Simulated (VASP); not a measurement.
# Where the states of Cu₂O lie

Cuprite (Cu₂O) (space group Pn3̄m, No. 224), with a = 4.308 Å. Calculated in VASP with the PBE functional (8 × 8 × 8 k-points). The curves are smoothed (Gaussian, σ = 0.1 eV). Projections count the spheres around the atoms, so they don't add up to the total; percentages are shares of the projected part. Zero is the top of the valence band.

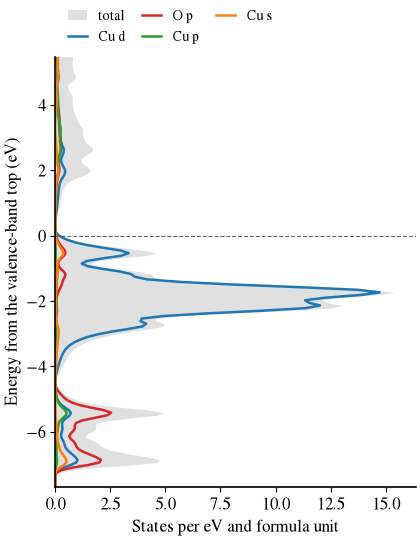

**Where in the plot is the highest peak of filled states, and what makes it?** Near −1.7 eV; nearly all Cu d (98 %).

**What are the lowest empty states made of?** A mix of Cu d (60 %), O p (17 %) and Cu s (14 %), counted over 1.5 eV from the edge.

**What are the highest filled states made of?** Mostly Cu d (79 %) with O p (11 %), counted over the uppermost 1 eV.

**Which shell gives the states between −7.1 and −4.7 eV, and how many electrons per formula unit do they hold?** Mainly O p (62 %) with Cu d (23 %); 6 electrons.

PBE as a rule gives too small a gap. The cell's volume is 3 % above the measured one.

Cost of the run (VASP, SCF and DOS, PBE, Cu2O, 6 atoms, k-mesh 8×8×8, cutoff 520 eV): 19 s of wall time on 4 MPI ranks of Intel Xeon 6975P-C (Granite Rapids), shared host.
